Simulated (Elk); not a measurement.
**FeClO: spin-resolved bands and density of states**

How do the spin channels of FeClO fill?

Main program and level: Elk 11.2.3 (patched build); PBE with U = 4.50 eV on Fe d; all-electron APW+lo, Dirac cores, scalar-relativistic bands.

The database entry behind the starting cell differs from later determinations by our own check (an axis about 3.3 % short against later determinations), so it need not match the best structure at ambient conditions.

**1. Starting point**

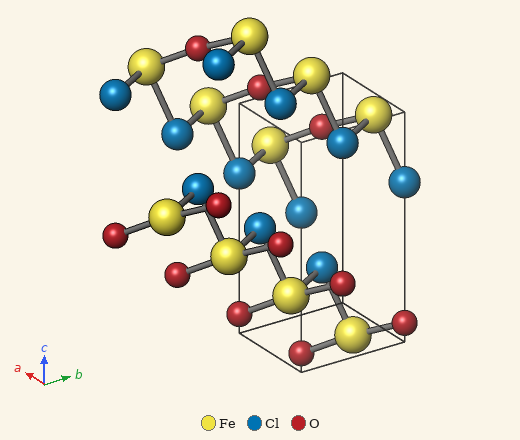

The starting structure, seen from a free direction (iron yellow, chlorine blue, oxygen red). 3×1×1 cells are drawn. Some periodic images of atoms are drawn too.

**2. Ground-state run**

Bands and densities of states are read from a converged potential, so the magnetic state comes first.

This is the lowest of the starts that converged (antiferro +-).

The last three numbers of an atom's line are a seed field in its sphere. It points against the wanted moment and shrinks by the factor reducebf each loop.

elk.in

```
tasks
  0

xctype
  20

rgkmax
  7.0

nempty
  8

swidth
  0.001837

reducebf
  0.6

epsengy
  1e-05

maxscl
  100

lmaxi
  3

lmaxo
  10

lmaxapw
  10

spinpol
  .true.

sppath
  './'

avec
  6.23609621127 0.00000000000 0.00000000000
  0.00000000000 7.08647296735 0.00000000000
  0.00000000000 0.00000000000 14.45640485339

atoms
  3
  'Fe.in'
  2
  0.0000000000 0.5000000000 0.0970000000   0.000000 0.000000 -0.400000
  0.5000000000 0.0000000000 0.9030000000   0.000000 0.000000 0.400000
  'Cl.in'
  2
  0.5000000000 0.5000000000 0.3050000000   0.000000 0.000000 0.000000
  0.0000000000 0.0000000000 0.6950000000   0.000000 0.000000 0.000000
  'O.in'
  2
  0.5000000000 0.5000000000 0.9170000000   0.000000 0.000000 0.000000
  0.0000000000 0.0000000000 0.0830000000   0.000000 0.000000 0.000000

ngridk
  8 6 4

dft+u
  1 1
  1 2 0.165372 0.000000
```

The run is started by

```sh
$ OMP_NUM_THREADS=4 elk
```

Numbers of over 12 decimals in the logs are rounded to 6 here.

Output:

```text
Warning(init1): few empty states an atom for a second variation :    8.000000000
 they are its basis, with spin, DFT+U, afieldc (12 by default), in Hartree-Fock and RDMFT; 30 and more for pressures
Warning(linengy): could not find 1 linearisation energies in s.c. loop 7

--- INFO.OUT ---
┌─────────────────────────┐
│ Elk code version 11.2.3 │
└─────────────────────────┘

All units are atomic (Hartree, Bohr, etc.)

┌─────────────────────────────────────────────────┐
│ Ground-state run starting from atomic densities │
└─────────────────────────────────────────────────┘

Lattice vectors :
   6.236096211       0.000000000       0.000000000
   0.000000000       7.086472967       0.000000000
   0.000000000       0.000000000       14.45640485

Species : 1 (Fe)
 parameters loaded from : Fe.in
 name : iron
 nuclear charge    :   -26.00000000
 electronic charge :    26.00000000
 atomic mass :    101799.2075
 muffin-tin radius :    1.999435443
 number of radial points in muffin-tin :    993
 inner part over the whole radius :   0.9968022748E-02
 number on inner part of muffin-tin    :    697
 approximate nuclear radius :   0.7160107270E-04
 number of mesh points to nuclear radius :    335
 atomic positions (lattice), magnetic fields (Cartesian) :
  1 :   0.25000000  0.25000000  0.09700000    0.00000000  0.00000000 -0.40000000
  2 :  -0.25000000 -0.25000000 -0.09700000    0.00000000  0.00000000  0.40000000

Species : 2 (Cl)
 parameters loaded from : Cl.in
 name : chlorine
 nuclear charge    :   -17.00000000
 electronic charge :    17.00000000
 atomic mass :    64626.86550
 muffin-tin radius :    2.200000000
 number of radial points in muffin-tin :    793
 inner part over the whole radius :   0.9992010025E-02
 number on inner part of muffin-tin    :    555
 approximate nuclear radius :   0.6305718926E-04
 number of mesh points to nuclear radius :    253
 atomic positions (lattice), magnetic fields (Cartesian) :
  1 :  -0.25000000  0.25000000  0.30500000    0.00000000  0.00000000  0.00000000
  2 :   0.25000000 -0.25000000 -0.30500000    0.00000000  0.00000000  0.00000000

Species : 3 (O)
 parameters loaded from : O.in
 name : oxygen
 nuclear charge    :   -8.000000000
 electronic charge :    8.000000000
 atomic mass :    29165.12205
 muffin-tin radius :    1.499576582
 number of radial points in muffin-tin :    593
 inner part over the whole radius :   0.9792960876E-02
 number on inner part of muffin-tin    :    405
 approximate nuclear radius :   0.5115538663E-04
 number of mesh points to nuclear radius :    175
 atomic positions (lattice), magnetic fields (Cartesian) :
  1 :  -0.25000000  0.25000000 -0.08300000    0.00000000  0.00000000  0.00000000
  2 :   0.25000000 -0.25000000  0.08300000    0.00000000  0.00000000  0.00000000

Total number of atoms per unit cell :    6
Total muffin-tin volume :    184.4187770
 ratio of muffin-tin to unit cell volume :   0.2886701605

Spin treatment :
 spin-polarised
 global magnetic field (Cartesian) :    0.000000000       0.000000000       0.000000000
 collinear magnetisation in z-direction

Number of Bravais lattice symmetries :    8
Number of crystal symmetries         :    8
Crystal has inversion symmetry
Real symmetric eigensolver will be used

k-point grid :      8     6     4
k-point offset :    0.000000000       0.000000000       0.000000000
k-point set is reduced with full crystal symmetry group
Total number of k-points :       60

Muffin-tin radius times maximum |G+k| :    7.000000000
 using average radius
Maximum |G+k| for APW functions       :    3.684849217
Maximum (1/2)|G+k|²                   :    6.789056876
Maximum |G| for potential and density :    12.00000000
Constant for pseudocharge density :    7
 order of it for each species :   14  14  14
 order of it for pair densities of each species (exact exchange by exxq0 0: 18) :   11  13   5
Radial integration step length :    1

G-vector grid sizes :     24    28    56
Number of G-vectors :    18635

Maximum angular momentum used for
 APW functions            :   10
 outer part of muffin-tin :   10
 inner part of muffin-tin :    3

Number of empty states         :     48
Total number of valence states :    156
Total number of core states    :     44

Third-order local-orbitals added for an l without core states : T
Total number of local-orbitals :     72

Exchange-correlation functional :     20     0     0
 Perdew-Burke-Ernzerhof, Phys. Rev. Lett. 77, 3865 (1996)
 gradient requirement :    1
 generalised gradient approximation (GGA)

DFT+U calculation
 fully localised limit (FLL)
 see Phys. Rev. B 52, R5467 (1995)
 species : 1 (Fe), l = 2, U =   0.16537200, J =   0.00000000

Smearing type :    3
 Fermi-Dirac
Smearing width :   0.1837000000E-02
Effective electronic temperature (K) :    580.0787206

Mixing type :    3
 Broyden mixing, J. Phys. A: Math. Gen. 17, L317 (1984)

Kohn-Sham potential initialised from atomic data

┌──────────────────────────────┐
│ Self-consistent loop started │
└──────────────────────────────┘

┌─────────────────┐
│ Loop number : 1 │
└─────────────────┘

Energies :
 Fermi                       :     0.31286448886035E-01
 sum of occupied eigenvalues :     -2092.6727611616
 electron kinetic            :      3654.4837638676
 core electron kinetic       :      3306.0895990115
 Coulomb                     :     -7089.6100988580
 Coulomb potential           :     -5503.5673870433
 nuclear-nuclear             :     -402.59899853294
 electron-nuclear            :     -7883.3436189786
 Hartree                     :      1196.3325186535
 Madelung                    :     -4337.8264053363
 xc potential                :     -243.24914233797
 xc effective B-field        :    -0.425109
 external B-field            :      0.000000
 exchange                    :     -180.96941938970
 correlation                 :     -4.268132
 DFT+U                       :     0.621525
 electron entropic           :    -0.18271773812850E-02
 total energy                :     -3619.7441886013
 (external B-field energy excluded from total)

Density of states at Fermi energy :    173.4462839
 (states/Hartree/unit cell)

Estimated indirect band gap :   0.1913037291E-03
 from k-point 12 to k-point 30
Estimated direct band gap   :   0.3090217844E-02
 at k-point 27

Charges :
 core                        :    44.00000000
 valence                     :    58.00000000
 interstitial                :    9.042874888
 muffin-tins (core leakage)
  species : 1 (Fe)
   atom 1                    :    23.57461300     ( -0.2152480878E-06)
   atom 2                    :    23.57461300     ( -0.2152480878E-06)
  species : 2 (Cl)
   atom 1                    :    15.62248869     (  0.1496324320E-04)
   atom 2                    :    15.62248869     (  0.1496324320E-04)
  species : 3 (O)
   atom 1                    :    7.281460866     (  0.1036257502E-06)
   atom 2                    :    7.281460866     (  0.1036257502E-06)
 total in muffin-tins        :    92.95712511
 total calculated charge     :    101.9999651
 total charge                :    102.0000000
 error                       :   0.3491051977E-04

Moments :
 interstitial                :  -0.9388033838E-16
 muffin-tins
  species : 1 (Fe)
   atom 1                    :    3.146794303
   atom 2                    :   -3.146794303
  species : 2 (Cl)
   atom 1                    :   0.1724950455
   atom 2                    :  -0.1724950455
  species : 3 (O)
   atom 1                    :  -0.2637581341E-01
   atom 2                    :   0.2637581341E-01
 total in muffin-tins        :  -0.5204170428E-16
 total moment                :  -0.1459220427E-15

[... earlier loops left out ...]

┌──────────────────┐
│ Loop number : 36 │
└──────────────────┘

Energies :
 Fermi                       :     0.144890
 sum of occupied eigenvalues :     -2083.1751860671
 electron kinetic            :      3658.4982699744
 core electron kinetic       :      3305.4324264158
 Coulomb                     :     -7092.6944849384
 Coulomb potential           :     -5501.3053882123
 nuclear-nuclear             :     -402.59899853294
 electron-nuclear            :     -7891.5820490915
 Hartree                     :      1201.4865626861
 Madelung                    :     -4342.0417908322
 xc potential                :     -239.64496313317
 xc effective B-field        :    -0.723105
 external B-field            :      0.000000
 exchange                    :     -181.24379528080
 correlation                 :     -4.264509
 DFT+U                       :     0.750135
 electron entropic           :    -0.22850732413253E-06
 total energy                :     -3618.9543838530
 (external B-field energy excluded from total)

Density of states at Fermi energy :   0.5709636257E-02
 (states/Hartree/unit cell)

Estimated indirect band gap :   0.3578222867E-01
 from k-point 20 to k-point 25
Estimated direct band gap   :   0.4412296439E-01
 at k-point 16

Charges :
 core                        :    44.00000000
 valence                     :    58.00000000
 interstitial                :    9.190073330
 muffin-tins (core leakage)
  species : 1 (Fe)
   atom 1                    :    23.78714825     ( -0.2152526530E-06)
   atom 2                    :    23.78714825     ( -0.2152526530E-06)
  species : 2 (Cl)
   atom 1                    :    15.73907268     (  0.1525486815E-04)
   atom 2                    :    15.73907268     (  0.1525486815E-04)
  species : 3 (O)
   atom 1                    :    6.878742400     (  0.1145753583E-06)
   atom 2                    :    6.878742400     (  0.1145753583E-06)
 total in muffin-tins        :    92.80992667
 total calculated charge     :    101.9999605
 total charge                :    102.0000000
 error                       :   0.3948236591E-04

Moments :
 interstitial                :  -0.1992945484E-15
 muffin-tins
  species : 1 (Fe)
   atom 1                    :    4.072244707
   atom 2                    :   -4.072244707
  species : 2 (Cl)
   atom 1                    :   0.2275907953
   atom 2                    :  -0.2275907953
  species : 3 (O)
   atom 1                    :  -0.5419266490E-01
   atom 2                    :   0.5419266490E-01
 total in muffin-tins        :  -0.9367506770E-15
 total moment                :  -0.1136045225E-14

┌──────────────────────────────┐
│ Self-consistent loop stopped │
└──────────────────────────────┘

Wrote STATE.OUT
```

Wall time 35 min (4 threads of Arm Neoverse V1, shared host); peak memory 0.73 GiB; 2.3 h of CPU time.

Spin moment in the muffin-tin sphere by atom:

```
atom  spin moment in the muffin-tin sphere (μB)
 Fe1                                       4.07
 Fe2                                      -4.07
 Cl3                                       0.23
 Cl4                                      -0.23
  O5                                      -0.05
  O6                                       0.05
```

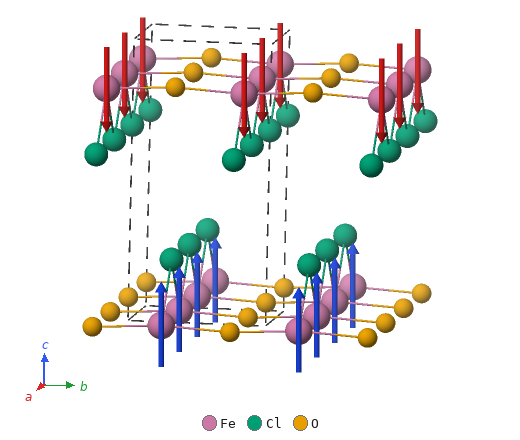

Spin moment in the muffin-tin sphere as arrows, the longest 4.07 μB. Up and down stand for the sign. Arrows give size and sign along the axis of quantisation, drawn up and down the page. The two directions have two colours. 3×2×1 cells are drawn. Some periodic images of atoms are drawn too.

Read from the output:

```
density of states at the Fermi level : 2.10e-4 states/eV/cell
moment between the spheres           : 0 μB
magnetization                        : 0 μB
final state                          : antiferromagnetic
```

**3. Bands and density of states**

The potential is kept. Point names follow a standard table for this cell's lattice and can differ from other conventions. The density of states is interpolated from the levels on the mesh (so its value at the Fermi level can differ from the smeared one of the ground-state run), and the bands are solved anew along a path of special points.

elk.in, as its differences from that of step 2:

```diff
@@ -1,3 +1,7 @@
 tasks
-  0
+  10
+  20
+  15
+  33
+  73
 
@@ -48,4 +52,4 @@
   2
-  0.0000000000 0.5000000000 0.0970000000   0.000000 0.000000 -0.400000
-  0.5000000000 0.0000000000 0.9030000000   0.000000 0.000000 0.400000
+  0.0000000000 0.5000000000 0.0970000000   0.000000 0.000000 -0.000400
+  0.5000000000 0.0000000000 0.9030000000   0.000000 0.000000 0.000400
   'Cl.in'
@@ -65 +69,22 @@
   1 2 0.165372 0.000000
+
+wplot
+  300 60 1
+  -0.35000 0.25000
+
+plot1d
+  7 84
+  0.00000000 0.00000000 0.00000000
+  0.50000000 0.00000000 0.00000000
+  0.50000000 0.50000000 0.00000000
+  0.00000000 0.50000000 0.00000000
+  0.00000000 0.00000000 0.00000000
+  0.00000000 0.00000000 0.50000000
+  0.50000000 0.00000000 0.50000000
+
+plot3d
+  0 0 0
+  1 0 0
+  0 1 0
+  0 0 1
+  17 19 39
```

The run is started by

```sh
$ OMP_NUM_THREADS=4 elk
```

Output:

```text
┌─────────────────────────────────┐
│ Elk code version 11.2.3 started │
└─────────────────────────────────┘

Info(readinput): the functional depends on the density's gradient
 muffin-tin radial points multiplied by    2.00000
 (not where nrmtscf is given)

┌───────────────────┐
│ Current task : 10 │
└───────────────────┘
Info(checkmt): changed muffin-tin radius of species 1 (Fe) from   2.4000 to   1.9994
Info(checkmt): changed muffin-tin radius of species 3 (O) from   1.8000 to   1.4996

Info(findsymcrys): atomic basis shift (lattice) :
  0.2500000000      0.7500000000       0.000000000
See GEOMETRY.OUT for new atomic positions

Info(writedos):
 Total density of states written to TDOS.OUT

 Partial density of states written to PDOS_Sss_Aaaaa.OUT
 for all species and atoms

 Spin-quantisation axis :    0.000000000       0.000000000       1.000000000

 Eigenvalues of a random matrix symmetrised with the site
 symmetries in the Yₗₘ basis written to ELMIREP.OUT for all
 species and atoms. Degenerate eigenvalues correspond to
 irreducible representations of each site symmetry group

 Interstitial density of states written to IDOS.OUT

 Fermi energy is at zero in plots

 DOS units are states/Hartree/unit cell

┌───────────────────┐
│ Current task : 20 │
└───────────────────┘

Info(bandstr):
 Band structure plot written to BAND.OUT

 Fermi energy is at zero in plot

 Vertex location lines written to BANDLINES.OUT

┌───────────────────┐
│ Current task : 15 │
└───────────────────┘

Warning(init1): few empty states an atom for a second variation :    8.000000000
 they are its basis, with spin, DFT+U, afieldc (12 by default), in Hartree-Fock and RDMFT; 30 and more for pressures

Info(writelsj):
 muffin-tin L, S and J expectation values written to LSJ.OUT

┌───────────────────┐
│ Current task : 33 │
└───────────────────┘

Info(rhoplot): 3D density plot written to RHO3D.OUT

┌───────────────────┐
│ Current task : 73 │
└───────────────────┘

Info(vecplot):
 3D magnetisation density written to MAG3D.OUT

┌──────────────────┐
│ Elk code stopped │
└──────────────────┘
```

Run time: 1.9 min. Hardware: 4 threads; peak memory 1 GiB.

Electronic bands along the path, in eV, zero at the Fermi level; # counts the bands kept:

| point | up #17 | up #18 | up #19 | up #20 | down #17 | down #18 | down #19 | down #20 |
| --- | --- | --- | --- | --- | --- | --- | --- | --- |
| Γ | -1.28 | 0.59 | 0.64 | 1.12 | -1.28 | 0.59 | 0.64 | 1.12 |
| X | -1.66 | 0.49 | 0.96 | 1.08 | -1.66 | 0.49 | 0.96 | 1.08 |
| S | -0.49 | 1.19 | 1.71 | 1.80 | -0.48 | 1.19 | 1.71 | 1.80 |
| Y | -0.58 | 0.62 | 1.89 | 1.94 | -0.58 | 0.62 | 1.89 | 1.94 |
| Γ | -1.28 | 0.59 | 0.64 | 1.12 | -1.28 | 0.59 | 0.64 | 1.12 |
| Z | -1.27 | 0.59 | 0.64 | 1.12 | -1.27 | 0.59 | 0.64 | 1.12 |
| U | -1.58 | 0.49 | 0.96 | 1.10 | -1.58 | 0.49 | 0.96 | 1.10 |

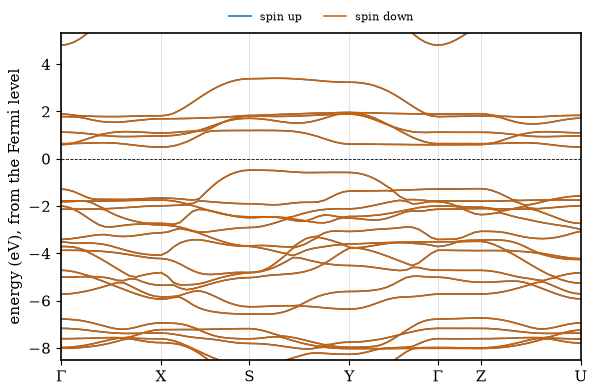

Electronic bands along the path; the two colours are the two spins.

The density of states has structure finer than the step of the table below, so its rows give means over 1 eV, whole bins alone (the curve runs from -9.52 to 6.75 eV). Peaks (eV: height): up = down -7.9: 5.67, -2.3: 4.41, 1.1: 4.77, 1.6: 5.09; Fe1 d up -7.9: 3.97; Fe1 d down 1.1: 3.89, 1.6: 3.71, 3.2: 0.786; Cl3 p up -5.1: 0.319, -3.5: 0.481, -2.3: 1.27, -1.8: 1.57; Cl3 p down -4.6: 0.511, -3.7: 0.906, -2.8: 0.493, -2.3: 0.843.

Table of density of states by energy, zero at the Fermi level; means over each step; values in states/eV/cell:

```
energy (eV)  up = down  Fe1 d up  Fe1 d down  Cl3 p up  Cl3 p down  O5 p up  O5 p down
         -9      0.578     0.326     0.00186   0.00197      7.0e-4  0.00958      0.119
         -8       3.19      2.23      0.0173    0.0897     0.00758    0.126      0.144
         -7       1.31     0.988     0.00861    0.0386     0.00329   0.0451     0.0296
         -6       1.44     0.226      0.0930    0.0793      0.0285    0.330      0.148
         -5       2.19     0.209       0.121     0.213       0.296    0.295      0.258
         -4       2.33     0.170       0.208     0.184       0.520    0.287      0.258
         -3       1.99     0.132      0.0919     0.336       0.366    0.201      0.290
         -2       3.18     0.213      0.0865     0.961       0.592    0.255      0.322
         -1      0.783     0.159      0.0115     0.178      0.0577    0.106      0.128
          0     0.0105   0.00134     0.00449    6.6e-4      1.6e-4   7.3e-4    0.00138
          1       2.38   0.00610        1.89   0.00573      0.0594   0.0477     0.0598
          2       2.01   0.00374        1.48   0.00678       0.139   0.0959     0.0718
          3      0.604    1.1e-4       0.394   0.00244      0.0349   0.0486     0.0351
          4          0         0           0         0           0        0          0
          5     0.0312    1.1e-4      3.6e-4    9.0e-4      6.5e-4   9.4e-4     6.3e-4
          6      0.220   0.00129     0.00296   0.00806     0.00643   0.0107    0.00856
```

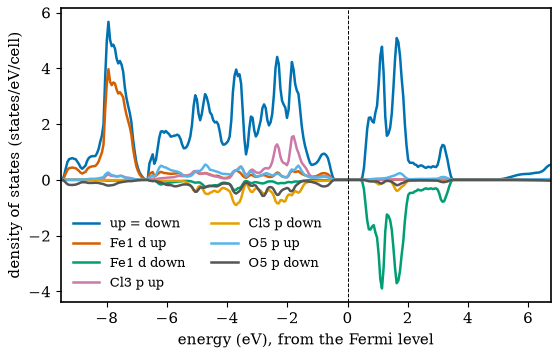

Density of states, plotted against energy. Down spins are drawn negative.

**4. Summary of results**

| Item | Value |
| --- | --- |
| state | antiferromagnetic |
| largest moment | 4.07 μB |

In words: Right at the Fermi level (the table gives means over its steps) the density of states is 0 states/eV a cell for spin up and 0 for spin down: a gap in both channels. Within the window shown, the centres of the Fe1 d states of the two spins lie 7.5 eV apart, a rough measure of the splitting of the spins, to which the U adds. The state is the lowest of the starts that converged. These are Kohn–Sham levels without spin–orbit coupling. A linearisation energy was not found in some loops, which can move the energies.

[Logs and program files are shortened in this print: banners, set-up blocks, solver, clock and traceback lines can be left out without a mark of their own.]

[Logs are printed without paths, hosts, clocks, repeated set-up lines and the standing remarks that a program may print on its own settings, such as how far it seeks lower states.]

[Hosts, paths, dates, database ids (printed as entryN), source tags and the programs' standing remarks are cut or masked in the printed files.]

[Where a cell is said to come from a database of computed structures, the database is the Materials Project.]
